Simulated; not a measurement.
# InP (F-43m): band gap under exact exchange in Python

A script is to give the band gap under exact exchange; the system is InP (F-43m).

Computed with the Python package of the program. The levels of theory stand in the script.

## Step 1: The structure

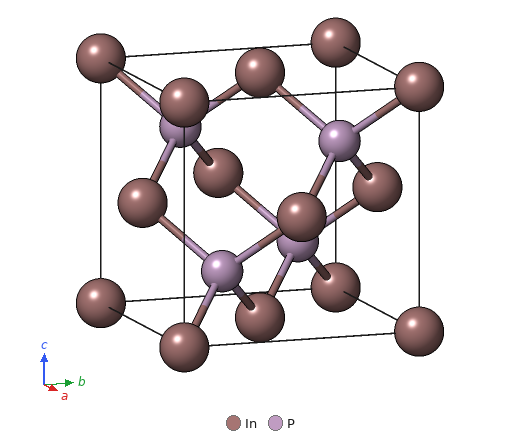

The structure that the script starts from, seen slightly off an axis (indium brown, phosphorus pink). The cell is the conventional one. Atoms on cell faces are repeated.

The script holds or builds the structure itself.

## Step 2: The code

File hybrid_inp.py:

```python
"""Band gap of InP from semilocal and hybrid functionals."""

from dataclasses import dataclass

import dft as az
import numpy as np
import pandas as pd


@dataclass
class RunConfig:
    cutoff_ev: int = 550
    occupations: str = "Fixed"


cfg = RunConfig()


def count_gap(report):
    # lowest empty less highest filled band, counting bands; zero where they overlap
    return max(report.get("gap_by_band_count_ev") or 0.0, 0.0)

lattice = az.Lattice.of(
    (0.0, 2.9305, 2.9305),
    (2.9305, 0.0, 2.9305),
    (2.9305, 2.9305, 0.0),
)
sites = [
    ("In", (0.0, 0.0, 0.0)),
    ("P", (0.25, 0.25, 0.25)),
]
inp = az.Crystal(lattice=lattice)
for symbol, position in sites:
    inp = inp.atom(symbol, position)

model = (
    inp.calculation()
    .basis(cfg.cutoff_ev)
    .kpoints(4)
    .occupations(cfg.occupations)
    .band_table()
)
rows = []
for value in ["pbe", "r2scan", "pbe0"]:
    report = model.functional(value).run().report
    width = report["fermi_energy_ev"] - min(e for e in report["eigenvalues_ev"][0] if e > report["fermi_energy_ev"] - 10)
    rows.append((value, count_gap(report), width, report.get("hybrid", {}).get("n_outer", 0), report["n_iterations"]))
print(pd.DataFrame(rows, columns=["functional", "gap by band count eV", "E_F less lowest level within 10 eV (first k)", "exchange loops", "iterations"]).round(4).to_string(index=False))
```

## Step 3: What the engine is handed

The package turns the script's settings into the engine's input (first run):

```yaml
crystal:
  lattice:
    - [0.0, 2.9305, 2.9305]
    - [2.9305, 0.0, 2.9305]
    - [2.9305, 2.9305, 0.0]
  atoms:
    - { symbol: In, position: [0.0, 0.0, 0.0] }
    - { symbol: P, position: [0.25, 0.25, 0.25] }
basis:
  ecutwfc: 550.0
kpoints:
  mp_grid:
    grid: [4, 4, 4]
hamiltonian:
  xc: pbe
scf:
  occupations:
    method: fixed
output:
  eigenvalues: true
```

## Step 4: Launch

On the command line:

```
python hybrid_inp.py
```

What it wrote:

```text
functional  gap by band count eV  E_F less lowest level within 10 eV (first k)  exchange loops  iterations
       pbe                0.7019                                           0.0               0           7
    r2scan                1.1539                                           0.0               0           6
      pbe0                2.2011                                           0.0               2          10
```

Run time: 18 s. Hardware: 1 thread of Arm Neoverse V1, shared host; peak memory 1 GiB.

## Step 5: Inputs of later runs

The engine's inputs for the other runs:

Run 2, against run 1:

```diff
@@ -15 +15 @@
-  xc: pbe
+  xc: r2scan
```

Run 3, against run 1:

```diff
@@ -15 +15 @@
-  xc: pbe
+  xc: pbe0
```

## Step 6: Run by run

One row for each of the 3 runs:

```
run  functional  energy (eV/atom)  gap on the mesh (eV)  SCF cycles  CPU time (s)
  1         pbe        -3176.9373                  0.70           7             1
  2      r2scan        -3185.8165                  1.15           6             2
  3        pbe0        -3178.9495                  2.20          10            13
```

Totals hang on functional and potentials, so only runs at one level compare.

## Step 7: Summary of results

| quantity | value |
| --- | --- |
| runs compared | 3 |
| gap on the mesh | 0.70 (pbe) to 2.20 eV (pbe0) |

PBE gives 0.70 eV, r2SCAN gives 1.15 eV and PBE0 gives 2.20 eV. The widest is 1.50 eV above the narrowest. Caveats:
- The computed bands are complete only to about 4.1 eV above the Fermi level.
- The Fermi level of a run with fixed occupations marks the highest occupied state on its mesh, not mid-gap.
- The k-point mesh is coarse, so energy and stress aren't converged.
- The structure is a deposited one; the phase is the one named, whichever is stable at ambient conditions.
- Gaps and levels are Kohn-Sham values on a finite set of k-points, without spin-orbit coupling.
- Gaps are read on a coarse mesh, so the true band edges can lie between its points. Spin-orbit coupling is left out, which matters for heavy elements.
